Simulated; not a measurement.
# Run report: CO2, single-point calculation

CO2 (molecule in a box, 3 atoms in the cell), computed with DFT PBE+D3(BJ), scalar-relativistic, plane waves, PAW, no spin polarisation.

The structure derives from an entry of the Crystallography Open Database. It belongs to a series of runs on one base structure; here: the molecular layer at its places in the relaxed adsorbed structure. Figures and captions count atoms from 1; the log counts them from 0 in places.

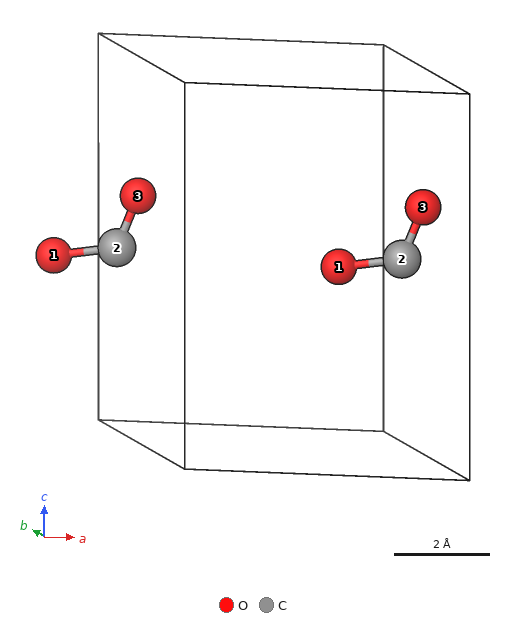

Fig. 1: The structure (ball-and-stick view of the cell of the calculation, with the vacuum cut short, seen slightly off an axis; atoms are numbered from 1 in the order of the input). An atom can appear more than once, as a periodic image.

### Input
```yaml
crystal:
  lattice:
    - [6.2188310357, 0.0, 0.0]
    - [-3.1094155179, 5.3856656588, 0.0]
    - [0.0, 0.0, 26.0562460798]
  atoms:
    - { symbol: O, position: [0.8031041394, 0.86713193, 0.6830215498] }
    - { symbol: C, position: [1.0206354216, 0.8546258077, 0.6919518991] }
    - { symbol: O, position: [1.1010125941, 0.8749245595, 0.7348469827] }
basis:
  ecutwfc: 420
kpoints:
  mp_grid: { grid: [3, 3, 1] }
hamiltonian:
  xc: pbe
  dispersion: d3bj
scf:
  occupations: { method: gaussian, width: 0.05 }
output:
  forces: true
  eigenvalues: true
  write_density: true
  volumetric_format: npy
efield:
  axis: 3
  dipole_correction: true
  ramp_width: 0.04
```

Run on 4 threads of Arm Neoverse V1, 24 GiB of memory available, shared host.

Run as:
```bash
dft run input.yaml --threads 4 --pin off --max-ram 10240MiB --backend cpu --events-out ev --progress --plain --runs-dir out
```

### Log
```
Engine: dft, aarch64-unknown-linux-gnu
Pseudopotentials: kind: paw
Pseudopotential: O, paw, valence charge 6, recommended cutoff 420 eV (normal), O.paw
Pseudopotential: C, paw, valence charge 4, recommended cutoff 420 eV (normal), C.paw
Functional definition: PBE
  parameter kappa = 0.804
  parameter beta = 0.06672455060314922
  exchange = pbe_x(kappa = kappa, mu = beta*pi^2/3)
  correlation = pbe_c(beta = beta)
Crystal: 3 atoms, lattice volume = 872.690 Å³
Basis set: ecut = 420 eV, 17109 PW (Γ), exchange–correlation on 90×90×360 points (8 copies of the dense FFT grid, shifted against one another)
Bands: 12, of which v1, the nominal top of the filled ones, is band 8 counted from 1 (7 counted from 0)
Symmetry: 1 space group operations
Space group: P1 (ITA 1), of the structure as read, at distance tolerance 9.6e-5 Å
k-points: 5 of 9 (time reversal used)
Non-local potential: O, projectors of the file, l = 0: 2, l = 1: 2, l = 2: 1
Non-local potential: C, projectors of the file, l = 0: 2, l = 1: 2, l = 2: 1
PAW form: soft (Blöchl's): semilocal exchange-correlation on the pseudo side does not see the compensation charge
PAW one-centre angular grid: O, 110 points (default); XC on 64 Gauss nodes
PAW one-centre angular grid: C, 110 points (default); XC on 64 Gauss nodes
Initial density: superposition of atomic densities (neutral atoms: chi_scale 0, normalization atom), corrected by the library's trained network
Initial wavefunctions: pseudopotential atomic-orbital guess
Functional: x = pbe(κ = 0.804, μ = 0.2195149727645171), c = pbe(β = 0.06672455060314922)
SCF iter   1: F=—  HF=-1381.260760 eV  |F-HF|=—  |Δ(HF+E_count)|=         —  Δρ=7.37e-3  dr2=5.28e-1  ethr=1.77e-3  p=-0.187 e·Å  D=-3.88e-2 V/Å  ΔV_dip=1.01 eV  dr2_dipole=9.45e-3  V_vac-E_F(+/−)=7.65/6.64 eV  ⟨swp⟩=6.6  Hψ=391  notcnv=0
efield: sawtooth ramp at fractional position 0.1889 (placed from the atoms, in the widest stretch of the axis that holds none; the zero of the levels goes with the place), width 0.0400; the density the first Hamiltonian is built on has a dipole p = -0.187 e·Å; the dipole correction subtracts the counter field D = -3.88e-2 V/Å, which shifts the + side's vacuum level by +1.01 eV against the − side's; the planar-averaged density in the ramp window peaks in size at 5.3e-7 e/Å³
preconditioner: auto → Resta (q_TF=auto, 1.401 Å⁻¹)  ε∞=1.2  [insulator: Δε(μ)=1.810 eV  Ē_g=9.022 eV  σ=0.050 eV  W_gap=1.00  n_scr=52 (ndim 8)  ℏωp=4.4 eV  f_vac=0.899  D(μ)=0.00/eV (n_scr^D=0)  ε∞_Penn≈1.2  vacuum switching on, ρ_ref=5.9e-3 e/Å³]
SCF iter   2: F=—  HF=-1381.653285 eV  |F-HF|=—  |Δ(HF+E_count)|=   3.93e-1  Δρ=2.24e-2  dr2=4.88e0  ethr=1.77e-3  p=-0.047 e·Å  D=-9.74e-3 V/Å  ΔV_dip=0.25 eV  dr2_dipole=1.60e-2  V_vac-E_F(+/−)=6.94/6.68 eV  ⟨swp⟩=3.2  Hψ=173  notcnv=0  recentre
SCF iter   3: F=—  HF=-1381.200171 eV  |F-HF|=—  |Δ(HF+E_count)|=   4.53e-1  Δρ=3.63e-3  dr2=9.90e-2  ethr=1.77e-3  p=-0.128 e·Å  D=-2.66e-2 V/Å  ΔV_dip=0.69 eV  dr2_dipole=1.82e-3  V_vac-E_F(+/−)=7.46/6.77 eV  ⟨swp⟩=3.0  Hψ=166  notcnv=0
SCF iter   4: F=—  HF=-1381.190212 eV  |F-HF|=—  |Δ(HF+E_count)|=   9.96e-3  Δρ=1.96e-3  dr2=2.23e-2  ethr=6.19e-4  p=-0.094 e·Å  D=-1.94e-2 V/Å  ΔV_dip=0.51 eV  dr2_dipole=8.61e-4  V_vac-E_F(+/−)=7.34/6.83 eV  ⟨swp⟩=2.2  Hψ=146  notcnv=0
SCF iter   5: F=—  HF=-1381.191644 eV  |F-HF|=—  |Δ(HF+E_count)|=   1.43e-3  Δρ=1.51e-3  dr2=2.29e-2  ethr=1.40e-4  p=-0.037 e·Å  D=-7.57e-3 V/Å  ΔV_dip=0.20 eV  dr2_dipole=6.43e-5  V_vac-E_F(+/−)=7.20/7.01 eV  ⟨swp⟩=5.0  Hψ=136  notcnv=0
SCF iter   6: F=—  HF=-1381.188450 eV  |F-HF|=—  |Δ(HF+E_count)|=   3.19e-3  Δρ=1.61e-4  dr2=9.59e-5  ethr=1.40e-4  p=-0.048 e·Å  D=-9.94e-3 V/Å  ΔV_dip=0.26 eV  dr2_dipole=4.88e-7  V_vac-E_F(+/−)=7.25/6.99 eV  ⟨swp⟩=2.0  Hψ=106  notcnv=0
SCF iter   7: F=—  HF=-1381.188468 eV  |F-HF|=—  |Δ(HF+E_count)|=   1.86e-5  Δρ=7.20e-5  dr2=3.58e-5  ethr=6.00e-7  p=-0.047 e·Å  D=-9.74e-3 V/Å  ΔV_dip=0.25 eV  dr2_dipole=9.35e-9  V_vac-E_F(+/−)=7.25/6.99 eV  ⟨swp⟩=2.0  Hψ=115  notcnv=0
SCF iter   8: F=—  HF=-1381.188475 eV  |F-HF|=—  |Δ(HF+E_count)|=   7.34e-6  Δρ=3.24e-5  dr2=5.10e-6  ethr=2.24e-7  p=-0.047 e·Å  D=-9.68e-3 V/Å  ΔV_dip=0.25 eV  dr2_dipole=2.92e-9  V_vac-E_F(+/−)=7.25/6.99 eV  ⟨swp⟩=3.0  Hψ=100  notcnv=0
SCF iter   9: F=—  HF=-1381.188476 eV  |F-HF|=—  |Δ(HF+E_count)|=   8.81e-7  Δρ=7.73e-6  dr2=3.60e-7  ethr=3.19e-8  p=-0.046 e·Å  D=-9.63e-3 V/Å  ΔV_dip=0.25 eV  dr2_dipole=3.11e-10  V_vac-E_F(+/−)=7.25/6.99 eV  ⟨swp⟩=1.0  Hψ=60  notcnv=0
SCF iter  10: F=-1381.188476 eV  HF=-1381.188476 eV  |F-HF|=1.75e-8  |Δ(HF+E_count)|=   2.02e-8  Δρ=1.80e-6  dr2=2.92e-8  ethr=6.25e-10  p=-0.046 e·Å  D=-9.63e-3 V/Å  ΔV_dip=0.25 eV  dr2_dipole=5.68e-12  V_vac-E_F(+/−)=7.25/6.99 eV  ⟨swp⟩=11.2  Hψ=326  notcnv=0
SCF 1 converged in 10 iterations: F = -1381.188476 eV  dr2 = 2.92e-8
  greatest PAW one-centre occupation: 0.886 electrons in one spin orbital (limit 2), on the O atom at site 2 (counted from 0), in its partial waves of l = 0
```

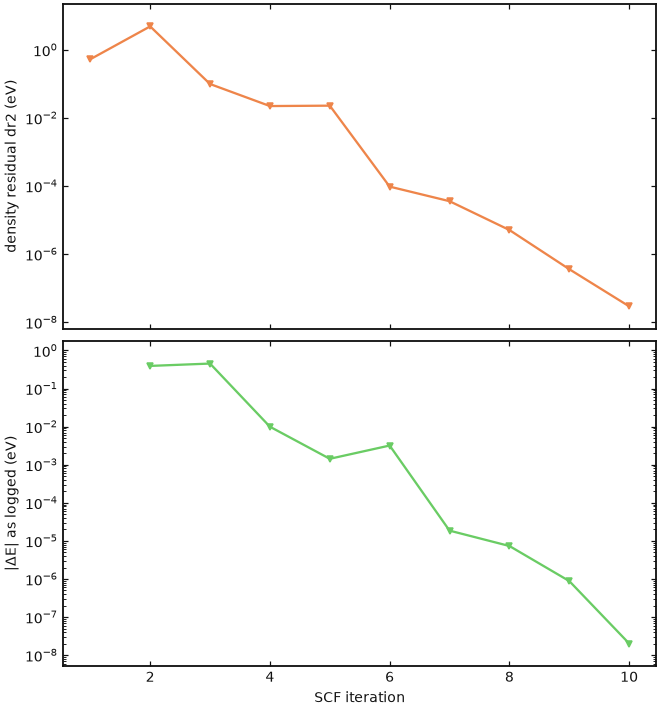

Fig. 2: Convergence of the self-consistent field: density residual dr2 and size of the energy change against the SCF iteration. The residual comes down, with one marked jump up, by a factor of about 9, at step 2.

```
SCF converged after 10 iterations
Free energy (F): -1381.188476 eV
Harris-Foulkes:  -1381.188476 eV  (|F-HF|=1.75e-8)
Internal energy: -1381.188476 eV  (E = F + TS)
E sigma→0 (E₀):  -1381.188476 eV
Fermi energy:    -6.766130 eV
Dipole field:    D = -0.009625 V/Å  (p = -0.046420 e·Å, saw-weighted, corrected)
Work function:   Φ+ = 7.2451 eV   Φ− = 6.9943 eV
Levels:          The Fermi level and band energies are counted from a zero that moves with the ramp; work functions are not
--- Per-component energies (eV) ---
  E_band       = -236.563293
  E_kinetic    = 423.127789
  E_local      = -4217.219145  (includes V_loc(G=0)·N_el)
  E_nonlocal   = 123.191185
  E_hartree    = 1873.933414
  E_xc         = -188.516338
  E_vxc        = -238.087919  (∫ρ·V_xc dr)
  E_paw        = -413.112818  (= ΣΔE_a)
  E_vpaw       = -75.431400  (= ΣTr[D̂ρ^β])
  E_aug_tail   = 0.004684  (compensation charges beyond the density's cutoff)
  E_efield     = 0.000223  (sawtooth field / dipole correction)
  E_vefield    = -0.016590  (∫n·V_field dr)
  E_ewald      = 1017.435043
  E_disp       = -0.032515  (pairwise vdW)
  E_smearing   = -0.000000  (= −TS)
  E_closure    = -0.000000  (closes the sum)
  Σ components = -1381.188476   (vs F -1381.188476, Δ=0.00e0)
--- Forces (eV/Å), atoms counted from 1 ---
  atom   1  O      7.25542177    -0.76524050    -2.10884941
  atom   2  C    -10.18996684     1.35134975     5.17982175
  atom   3  O      2.93455588    -0.58609826    -3.07084464
  max |Σ_I F_I| component: 1.28e-4 eV/Å
--- Band table (eV; the first three rows and the last of 5) ---
  k-point 0: bands = ["-28.5608", "-24.7335", "-14.2061", "-12.0970", "-11.6429", "-11.5500", "-7.9628", "-7.5257", "-6.0153", "-2.2235", "-0.4418", "0.1813"]
  k-point 1: bands = ["-28.5608", "-24.7335", "-14.2063", "-12.0970", "-11.6503", "-11.5501", "-7.9633", "-7.5245", "-5.9996", "-2.2178", "0.0939", "0.7482"]
  k-point 2: bands = ["-28.5607", "-24.7340", "-14.2061", "-12.0874", "-11.6458", "-11.5592", "-7.9656", "-7.5205", "-5.9978", "-2.2368", "0.0510", "0.7417"]
  k-point 4: bands = ["-28.5607", "-24.7340", "-14.2063", "-12.0873", "-11.6450", "-11.5601", "-7.9668", "-7.5201", "-5.9947", "-2.2234", "0.0316", "0.7407"]
```

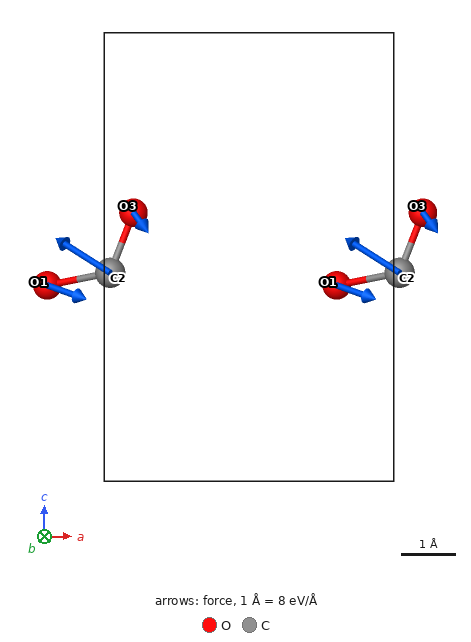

Fig. 3: Forces on the atoms as blue arrows (ball-and-stick view of the cell of the calculation, with the vacuum cut short, along the b axis; atoms are numbered from 1 in the order of the input). The largest act on C2 (11.51 eV/Å); O1 (7.59 eV/Å); O3 (4.29 eV/Å). The geometry is not a stationary point of this energy.

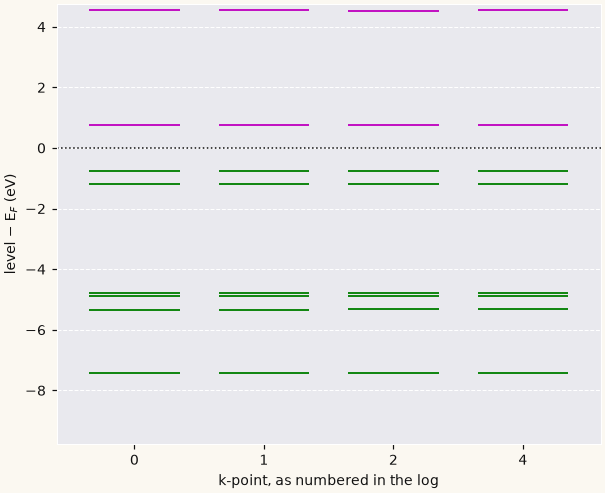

Fig. 4: Kohn–Sham levels near the Fermi level (dotted) at the few k-points that the log prints; levels within 0.02 eV of each other stand side by side. Among these points the highest filled and lowest empty levels are 1.50 eV apart, which is the gap on the mesh.

### Summary

```json
{"quantity": "outcome", "value": "converged"}
{"quantity": "electrons treated", "value": "16"}
{"quantity": "free energy", "value": "−1381.1885 eV"}
{"quantity": "Fermi energy", "value": "−6.766 eV"}
{"quantity": "gap on the k-point mesh", "value": "1.50 eV"}
{"quantity": "largest force (length of the vector)", "value": "11.511 eV/Å"}
{"quantity": "wall time", "value": "2.6 s (CPU time 9.6 s)"}
{"quantity": "peak memory", "value": "0.88 GiB"}
```
